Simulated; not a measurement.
# Structure of BaSn₃

BaSn₃ (space group P6₃/mmc, No. 194); a = 7.001 Å and c = 5.453 Å. Cell and atoms were relaxed with PBEsol with D3(BJ) dispersion.

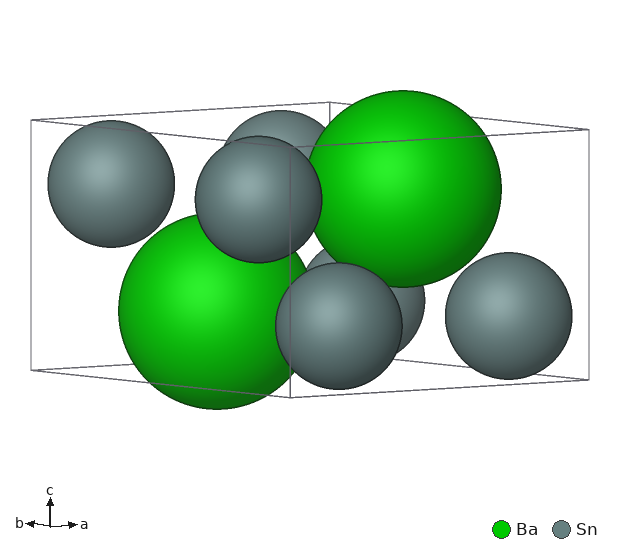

Balls are drawn so that nearest neighbours touch.

Around each Ba lie twelve Sn, at the corners of a distorted anticuboctahedron, 3.51–3.57 Å away. Each Sn has six Sn and four Ba neighbours, six at 3.02–3.24 Å and four at 3.51–3.57 Å.

The conventional cell holds 2 formula units in 231.5 Å³, which makes a density of 7.08 g/cm³.

Measured cost: 47 s on 4 threads of Arm Neoverse V1, shared host (cell relaxation, PBEsol+D3(BJ), BaSn3, 8 atoms, k-mesh 6×6×6, cutoff 420 eV).
